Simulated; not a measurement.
# AlF₃H₆OSi₂: single points with varied inputs, part 2 of 2

Gaussian basis; the settings change from run to run. The steps go on from the part before.

## Step 7: PBE/ANO-RCC-VTZP

Options: finite nuclei.

in.yaml

```yaml
crystal:
  periodic: [false, false, false]
  atoms:
    - {symbol: F, position_ang: [-1.929943, -1.947842, -0.217150]}
    - {symbol: Al, position_ang: [-1.522118, -0.510279, -0.917820]}
    - {symbol: F, position_ang: [-2.380826, 0.835616, -0.451150]}
    - {symbol: F, position_ang: [-1.017118, -0.578947, -2.487562]}
    - {symbol: O, position_ang: [0.053964, -0.007444, 0.018951]}
    - {symbol: Si, position_ang: [-0.015206, 1.472573, 0.883238]}
    - {symbol: Si, position_ang: [1.432328, -1.010968, -0.030869]}
    - {symbol: H, position_ang: [-0.231850, 2.572498, -0.071306]}
    - {symbol: H, position_ang: [1.343849, 1.554516, 1.478266]}
    - {symbol: H, position_ang: [-1.037644, 1.361866, 1.936959]}
    - {symbol: H, position_ang: [1.049018, -2.157411, -0.873951]}
    - {symbol: H, position_ang: [1.741562, -1.402847, 1.360823]}
    - {symbol: H, position_ang: [2.534384, -0.216033, -0.613627]}
basis:
  gaussian: {orbitals: ANO-RCC-VTZP, nuclear_model: gaussian}
hamiltonian: {xc: {name: PBE}}
output: {forces: true}
```

Started as:

```sh
dft run in.yaml --threads 4 --pin off --events-out ev --progress --plain --max-ram 11315MiB
```

Log (excerpt; [...] marks lines left out):

```text
Functional definition: PBE
  name "PBE"
  cite "Perdew, Burke & Ernzerhof, Phys. Rev. Lett. 77, 3865 (1996) doi:10.1103/PhysRevLett.77.3865"
  parent pbe
[...]
2262 factors; their error is unknown
[...]
mean field -32694.13361528 eV, -1201.4872494818 hartree, gradient 1.6e-5 eV, S^2 0.000000; 0 other end points of the search recorded, 0 dependent functions left out
[...]
reference -32694.13368739 eV, -1201.4872521320 hartree; 41, 41 occupied and 265, 265 virtual orbitals, 2262 factors
Total energy: -32694.13368739 eV, -1201.4872521320 hartree
Relativity: scalar
Atom 0 at    -1.929943    -1.947842    -0.217150 Å, force    -0.203187    -0.615021     0.286187 eV/Å
Atom 1 at    -1.522118    -0.510279    -0.917820 Å, force     0.135187     0.030409     0.073425 eV/Å
Atom 2 at    -2.380826     0.835616    -0.451150 Å, force    -0.398094     0.540101     0.165121 eV/Å
Atom 3 at    -1.017118    -0.578947    -2.487562 Å, force     0.186075    -0.030595    -0.682405 eV/Å
Atom 4 at     0.053964    -0.007444     0.018951 Å, force    -0.194894    -0.081787    -0.127971 eV/Å
Atom 5 at    -0.015206     1.472573     0.883238 Å, force    -0.012447     0.358455     0.212104 eV/Å
Atom 6 at     1.432328    -1.010968    -0.030869 Å, force     0.363936    -0.248825    -0.004273 eV/Å
Atom 7 at    -0.231850     2.572498    -0.071306 Å, force    -0.028129     0.134987    -0.107016 eV/Å
Atom 8 at     1.343849     1.554516     1.478266 Å, force     0.145607     0.016141     0.067600 eV/Å
Atom 9 at    -1.037644     1.361866     1.936959 Å, force    -0.121844    -0.004739     0.124991 eV/Å
Atom 10 at     1.049018    -2.157411    -0.873951 Å, force    -0.044780    -0.131723    -0.097177 eV/Å
Atom 11 at     1.741562    -1.402847     1.360823 Å, force     0.041297    -0.051192     0.156875 eV/Å
Atom 12 at     2.534384    -0.216033    -0.613627 Å, force     0.131273     0.083790    -0.067461 eV/Å
Dipole moment:     0.896091     0.301308     0.541878 e Å
```

Wall time 12 s (4 threads of Arm Neoverse V2, shared host); peak memory 0.85 GiB.

Largest force 0.708 eV/Å, dipole 5.23 D.

## Step 8: PBE/def2-TZVPD

in.yaml: that of step 7 with these lines changed.

```diff
@@ -17,3 +17,3 @@
 basis:
-  gaussian: {orbitals: ANO-RCC-VTZP, nuclear_model: gaussian}
+  gaussian: {orbitals: def2-TZVPD}
 hamiltonian: {xc: {name: PBE}}
```

Same command.

Log (excerpt; [...] marks lines left out):

```text
Functional definition: PBE
  name "PBE"
  cite "Perdew, Burke & Ernzerhof, Phys. Rev. Lett. 77, 3865 (1996) doi:10.1103/PhysRevLett.77.3865"
  parent pbe
[...]
1895 factors; their error is unknown
[...]
mean field -32639.81496683 eV, -1199.4910759698 hartree, gradient 5.8e-5 eV, S^2 0.000000; 0 other end points of the search recorded, 0 dependent functions left out
[...]
reference -32639.81503359 eV, -1199.4910784230 hartree; 41, 41 occupied and 302, 302 virtual orbitals, 1895 factors
Total energy: -32639.81503359 eV, -1199.4910784230 hartree
Atom 0 at    -1.929943    -1.947842    -0.217150 Å, force    -0.157697    -0.491811     0.229927 eV/Å
Atom 1 at    -1.522118    -0.510279    -0.917820 Å, force     0.019913    -0.007234     0.004405 eV/Å
Atom 2 at    -2.380826     0.835616    -0.451150 Å, force    -0.311294     0.438155     0.138522 eV/Å
Atom 3 at    -1.017118    -0.578947    -2.487562 Å, force     0.153097    -0.025064    -0.543489 eV/Å
Atom 4 at     0.053964    -0.007444     0.018951 Å, force    -0.106833    -0.054372    -0.075966 eV/Å
Atom 5 at    -0.015206     1.472573     0.883238 Å, force    -0.013943     0.251543     0.147066 eV/Å
Atom 6 at     1.432328    -1.010968    -0.030869 Å, force     0.262303    -0.165154     0.005224 eV/Å
Atom 7 at    -0.231850     2.572498    -0.071306 Å, force    -0.024656     0.149279    -0.111159 eV/Å
Atom 8 at     1.343849     1.554516     1.478266 Å, force     0.154970     0.018089     0.072529 eV/Å
Atom 9 at    -1.037644     1.361866     1.936959 Å, force    -0.125828    -0.001639     0.139412 eV/Å
Atom 10 at     1.049018    -2.157411    -0.873951 Å, force    -0.041962    -0.140438    -0.101285 eV/Å
Atom 11 at     1.741562    -1.402847     1.360823 Å, force     0.047781    -0.057955     0.167527 eV/Å
Atom 12 at     2.534384    -0.216033    -0.613627 Å, force     0.144148     0.086600    -0.072714 eV/Å
Dipole moment:     0.881138     0.298983     0.534466 e Å
```

Run time: 6 s. Hardware: 4 threads of Arm Neoverse V2, shared host; peak memory 0.72 GiB.

Largest force 0.565 eV/Å, dipole 5.15 D.

## Step 9: PBE0-DH/def2-mTZVP

Options: charge -1, multiplicity 2, the search for lower states set to off.

in.yaml: that of step 8 with these lines changed.

```diff
@@ -17,4 +17,6 @@
 basis:
-  gaussian: {orbitals: def2-TZVPD}
-hamiltonian: {xc: {name: PBE}}
-output: {forces: true}
+  gaussian: {orbitals: def2-mTZVP}
+total_charge: -1
+magnetization: {spin_polarized: true, initial_magnetization: 1}
+hamiltonian: {xc: {name: PBE0-DH}}
+scf: {lower_state_search: off}
```

Launched as before.

Log (excerpt; [...] marks lines left out):

```text
Functional definition: PBE0-DH
  name "PBE0-DH"
  cite "Brémond & Adamo, J. Chem. Phys. 135, 024106 (2011) doi:10.1063/1.3604569"
  cite "Perdew, Burke & Ernzerhof, Phys. Rev. Lett. 77, 3865 (1996) doi:10.1103/PhysRevLett.77.3865"
[...]
1424 factors; integrals over basis functions are off by at most 8.2e-4 eV
[...]
mean field -32633.48329233 eV, -1199.2583912236 hartree, gradient 4.8e-6 eV, S^2 0.753968; 0 other end points of the search recorded, 0 dependent functions left out
19 core orbitals not correlated: weight in the atoms' cores, before any rotation towards them, 1.000 or more for the frozen orbitals, at most 0.000 for the correlated occupied ones
reference -32633.48332264 eV, -1199.2583923376 hartree; 23, 22 occupied and 123, 124 virtual orbitals, 1424 factors
second order -34.98611384 eV of doubles, -0.00000000 eV of singles
Total energy: -32637.85658687 eV, -1199.4191068338 hartree
Checks for a lower state left out: stability, starts, cluster_reference, orbital_swaps, neighbouring_geometries, increment
```

Run time: 5.5 s. Hardware: 4 threads of Arm Neoverse V2, shared host; peak memory 0.52 GiB.

⟨S²⟩ 0.754.

## Step 10: SPW92/cc-pVTZ-DK

Set apart from the defaults: unrestricted orbitals.

in.yaml: that of step 9 with these lines changed.

```diff
@@ -17,6 +17,5 @@
 basis:
-  gaussian: {orbitals: def2-mTZVP}
-total_charge: -1
-magnetization: {spin_polarized: true, initial_magnetization: 1}
-hamiltonian: {xc: {name: PBE0-DH}}
-scf: {lower_state_search: off}
+  gaussian: {orbitals: cc-pVTZ-DK}
+magnetization: {spin_polarized: true, initial_magnetization: 0}
+hamiltonian: {xc: {name: SPW92}}
+output: {forces: true}
```

Same command.

Log (excerpt; [...] marks lines left out):

```text
Functional definition: SPW92
  name "SPW92"
  cite "Dirac, Proc. Camb. Phil. Soc. 26, 376 (1930) doi:10.1017/S0305004100016108"
  cite "Slater, Phys. Rev. 81, 385 (1951) doi:10.1103/PhysRev.81.385"
  cite "Perdew & Wang, Phys. Rev. B 45, 13244 (1992) doi:10.1103/PhysRevB.45.13244"
[...]
1773 factors; their error is unknown
[...]
mean field -32554.66759850 eV, -1196.3619678986 hartree, gradient 1.2e-5 eV, S^2 0.000000; 0 other end points of the search recorded, 0 dependent functions left out
[...]
reference -32554.66765506 eV, -1196.3619699771 hartree; 41, 41 occupied and 265, 265 virtual orbitals, 1773 factors
Total energy: -32554.66765506 eV, -1196.3619699771 hartree
Relativity: scalar
Atom 0 at    -1.929943    -1.947842    -0.217150 Å, force    -0.006784    -0.180101     0.099379 eV/Å
Atom 1 at    -1.522118    -0.510279    -0.917820 Å, force     0.188534     0.037401     0.099081 eV/Å
[...]
Atom 3 at    -1.017118    -0.578947    -2.487562 Å, force     0.103986    -0.013095    -0.176869 eV/Å
Atom 4 at     0.053964    -0.007444     0.018951 Å, force    -0.207081    -0.068802    -0.124831 eV/Å
Atom 5 at    -0.015206     1.472573     0.883238 Å, force    -0.077795    -0.076742    -0.076458 eV/Å
Atom 6 at     1.432328    -1.010968    -0.030869 Å, force    -0.050820     0.063293     0.016764 eV/Å
Atom 7 at    -0.231850     2.572498    -0.071306 Å, force    -0.058278     0.160555    -0.173130 eV/Å
Atom 8 at     1.343849     1.554516     1.478266 Å, force     0.221466    -0.028755     0.071048 eV/Å
Atom 9 at    -1.037644     1.361866     1.936959 Å, force    -0.188454    -0.034069     0.150019 eV/Å
Atom 10 at     1.049018    -2.157411    -0.873951 Å, force    -0.116092    -0.176526    -0.152661 eV/Å
Atom 11 at     1.741562    -1.402847     1.360823 Å, force     0.036119    -0.048779     0.222846 eV/Å
Atom 12 at     2.534384    -0.216033    -0.613627 Å, force     0.161235     0.138716    -0.088977 eV/Å
Dipole moment:     0.887766     0.296448     0.535615 e Å
```

It took 4.5 s on 4 threads of Arm Neoverse V2, shared host; peak memory 0.6 GiB.

Largest force 0.263 eV/Å, dipole 5.18 D, ⟨S²⟩ 0.000.

## Step 11: All runs side by side

```
             level  charge  multiplicity  geometry  functions  energy (eV)     time
   PBEsol/def2-SVP      -1             2   relaxed        140   -32545.040    3.4 s
 SVWN5/aug-cc-pVTZ       0             1   relaxed        472   -32503.091    5.5 s
 r2SCANh/def2-SVPD       1             2   relaxed        212   -32623.422  2.4 min
 revPBE/def2-mTZVP       0             1   relaxed        165   -32652.770    2.4 s
     revPBE/STO-3G       0             3   relaxed         53   -32229.851     11 s
  PBE/ANO-RCC-VTZP       0             1   relaxed        306   -32694.134     12 s
    PBE/def2-TZVPD       0             1   relaxed        343   -32639.815      6 s
PBE0-DH/def2-mTZVP      -1             2   relaxed        165   -32637.857    5.5 s
  SPW92/cc-pVTZ-DK       0             1   relaxed        306   -32554.668    4.5 s
```

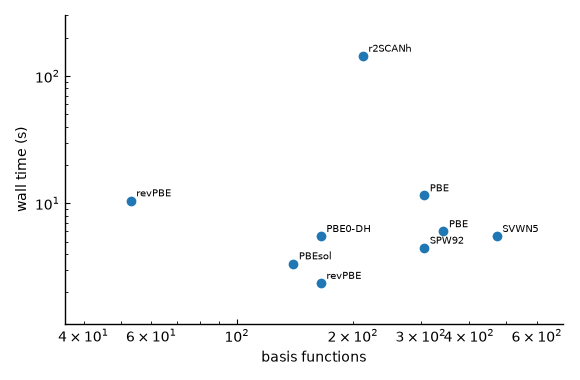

Wall time against the number of basis functions (shared host).

## Step 12: What came out

What follows sums up all 2 parts.

| quantity | value |
| --- | --- |
| runs | 9 |
| quickest | revPBE/def2-mTZVP, 2.4 s |
| slowest | r2SCANh/def2-SVPD, 2.4 min |
| spread of total energies, same state and geometry | 191.0 eV |
| dipole, same state and geometry | 5.15 to 5.27 D |

In words: Run time spans a factor of 61, from revPBE/def2-mTZVP to r2SCANh/def2-SVPD. The jobs differ in tasks and options as well as level. Total energies at one charge and spin differ by 191 eV between levels, so only differences within one level mean anything. Some of these runs are scalar-relativistic and others not, which shifts the totals of all-electron atoms past neon by several eV an atom and more; core potentials, where a basis has them, take the core out of the total altogether. At the PBE0-D4/def2-TZVP geometry and in the same state, the sound runs without point charges leave forces up to 0.86 eV/Å (revPBE/def2-mTZVP). At that geometry and state the dipole changes by 2 % between the lowest and highest value.
